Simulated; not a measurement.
# KEu3 (Pm-3m): test of the smearing width in Python

How much does the smearing width move the energy of KEu3 (Pm-3m)? A script is to give a test of the smearing width; the system is KEu3 (Pm-3m).

Program: an electronic-structure code through its Python package. Level of theory: DFT PBE, plane waves, PAW. These are calculated values, not measurements.

## 1. The system

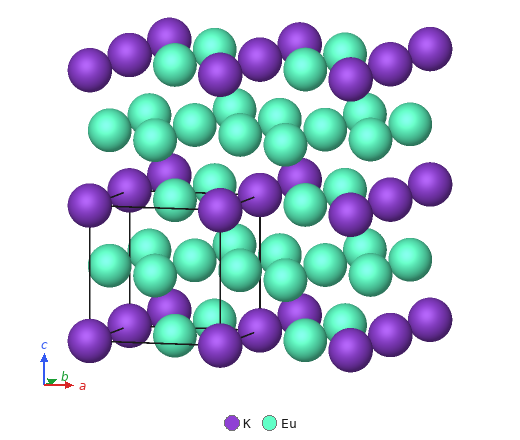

The starting structure, viewed slightly off an axis; potassium purple, europium green. 2×2×2 cells are drawn. Atoms on cell faces are repeated.

keu3.xyz, read by the script:

```xyz
4
Lattice="5.88504 0.0 0.0 0.0 5.88504 0.0 0.0 0.0 5.88504" Properties=species:S:1:pos:R:3:initial_magmoms:R:1 pbc="T T T"
K     0.00000000    0.00000000    0.00000000  0.00
Eu    0.00000000    2.94252000    2.94252000  7.00
Eu    2.94252000    0.00000000    2.94252000  7.00
Eu    2.94252000    2.94252000    0.00000000  7.00
```

## 2. The script

File keu3.py:

```python
"""How the energy of KEu3 depends on the smearing."""

import logging
import sys
import warnings

import dft as az
import pandas as pd

logging.basicConfig(stream=sys.stdout, format="%(name)s: %(message)s")
log = logging.getLogger("dft_job")
log.setLevel(logging.INFO)


def main() -> None:
    warnings.simplefilter("ignore", az.DeckWarning)

    crystal = az.Crystal.from_extxyz("keu3.xyz")

    calc = (
        crystal.calculation()
        .basis(35 * az.Ry)
        .kpoints(4)
        .spin(az.SpinTreatment.COLLINEAR)
        .pseudopotentials("paw")
    )

    rows = []
    for value in [0.5, 0.3, 0.2, 0.1]:
        r = calc.occupations("methfessel_paxton", width=value).run(threads=1, backend="cpu").report
        rows.append((value, r["free_energy_ev"] / len(r["lattice"]["sites"]), r["n_iterations"], r["magnetization_mub"], r["n_kpoints"]))

    table = pd.DataFrame(rows, columns=["width (eV)", "F/atom (eV)", "iterations", "moment (muB)", "k-points"])
    print(table.round(5).to_string(index=False))

    # differences from the last row
    for row in rows[:-1]:
        shift = 1000 * (row[1] - rows[-1][1])
        log.info(f"{row[0]}: {shift:+.2f} meV/atom" + ("  (within 1 meV)" if abs(shift) < 1 else ""))


if __name__ == "__main__":
    main()
```

## 3. The input behind the calls

The package turns the script's settings into the engine's input (first run):

```yaml
crystal:
  lattice:
    - [5.88504, 0.0, 0.0]
    - [0.0, 5.88504, 0.0]
    - [0.0, 0.0, 5.88504]
  atoms:
    - { symbol: K, position: [0.0, 0.0, 0.0], spin: 0.0 }
    - { symbol: Eu, position: [0.0, 0.5, 0.5], spin: 7.0 }
    - { symbol: Eu, position: [0.5, 0.0, 0.5], spin: 7.0 }
    - { symbol: Eu, position: [0.5, 0.5, 0.0], spin: 7.0 }
basis:
  ecutwfc: 476.19925930478996
kpoints:
  mp_grid:
    grid: [4, 4, 4]
hamiltonian:
  pseudopotentials:
    kind: paw
magnetization:
  spin_polarized: true
scf:
  occupations:
    method: methfessel_paxton
    width: 0.5
```

## 4. The run

Started as:

```console
$ python keu3.py
```

The log of the run:

```text
 width (eV)  F/atom (eV)  iterations  moment (muB)  k-points
        0.5  -6959.02031          23      22.76823        10
        0.3  -6959.05764          28      22.78813        10
        0.2  -6959.08104          30      22.80298        10
        0.1  -6959.09444          14      22.52234        10
dft_job: 0.5: +74.14 meV/atom
dft_job: 0.3: +36.80 meV/atom
dft_job: 0.2: +13.40 meV/atom
```

Run time: 2.9 min. Hardware: 1 thread of Arm Neoverse V2, shared host; peak memory 0.76 GiB.

## 5. What changed from run to run

The engine's inputs for the other runs:

Run 2, against run 1:

```diff
@@ -24 +24 @@
-    width: 0.5
+    width: 0.3
```

Run 3, against run 1:

```diff
@@ -24 +24 @@
-    width: 0.5
+    width: 0.2
```

Run 4, against run 1:

```diff
@@ -24 +24 @@
-    width: 0.5
+    width: 0.1
```

## 6. Run by run

From the records of these 4 runs:

```csv
run,width (eV),energy from run 4 (meV/atom),the same at zero width (meV/atom),moment (μB/cell),SCF cycles,CPU time (s)
1,0.5,74.14,54.94,22.77,23,50
2,0.3,36.80,20.36,22.79,28,50
3,0.2,13.40,1.34,22.80,30,49
4,0.1,0.00,0.00,22.52,14,25
```

Energies are free energies F = E - TS of the smeared occupations. 

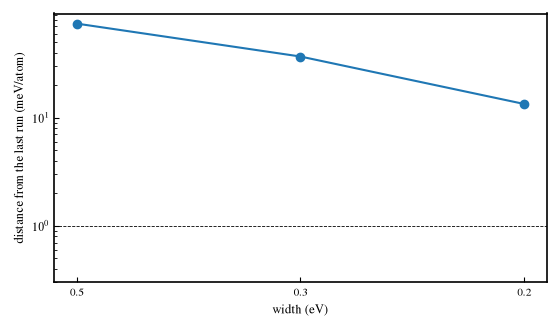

How far each run lies from the last one; the dashed line marks 1 meV/atom.

## 7. What came out

| quantity | value |
| --- | --- |
| runs compared | 4 |
| last run but one, from the last | +13.40 meV/atom |
| within 5 meV/atom of the last run from | no earlier run |

**Reading.** Going from 0.1 to 0.5 eV changes F by +74.1 meV an atom. This scheme is built to cancel the term in the square of the width, but that needs a smooth density of states and a fine mesh, and here a sizeable shift remains. Caveats:
- Open f shells: without a Hubbard U, without spin-orbit coupling; the state reached hangs on the start and needn't be the lowest.
- The mesh is modest for a metal, so energies can be off by several to tens of meV an atom and pressures by half a GPa or more; differences at equal mesh fare better.
- The narrowest width needs the finest mesh, so the last row is no converged reference.
- No functional is typed, so the default, PBE, holds.
- The structure comes from a database of computed cells and needn't be a stable or known phase.
